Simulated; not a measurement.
# Na interstitial in ZnSe: how the atoms around it move

A Na interstitial in ZnSe, a crystal with space group F4̄3m: charge state +1, in a supercell of 55 atoms. The atoms were relaxed with r²SCAN.

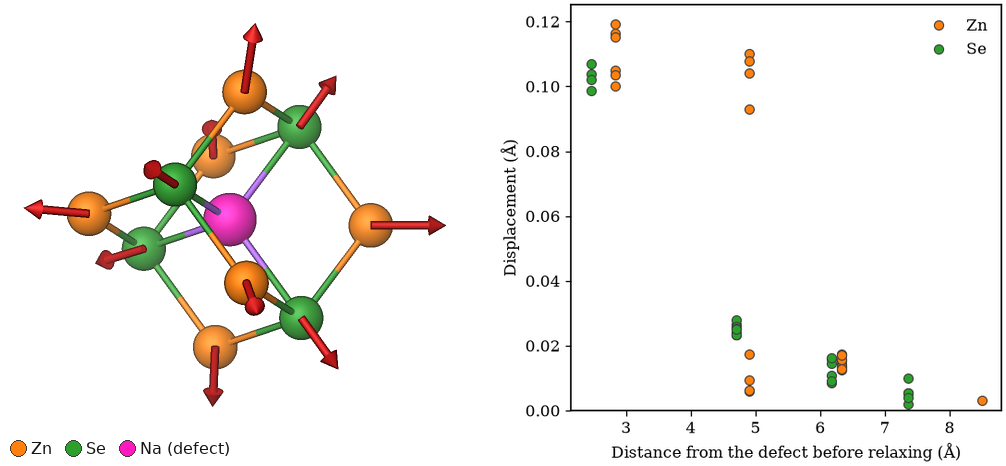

Left: the surroundings of the defect before relaxing, with arrows 13 times as long as the displacements. Right: how far each other atom moves.

The nearest neighbours of the Na atom are four Se. Their distance from it grows from 2.45 to 2.56 Å on average. The largest displacement of another atom is 0.12 Å; beyond 6.0 Å, half the shortest distance between a defect and its periodic image, no atom moves by more than 0.02 Å.

Measured cost: 5.9 min on 4 threads of Arm Neoverse V1, shared host (relaxation of atoms, r2SCAN, NaZn27Se27, 55 atoms, charge +1, k-mesh 1×1×1, cutoff 500 eV).
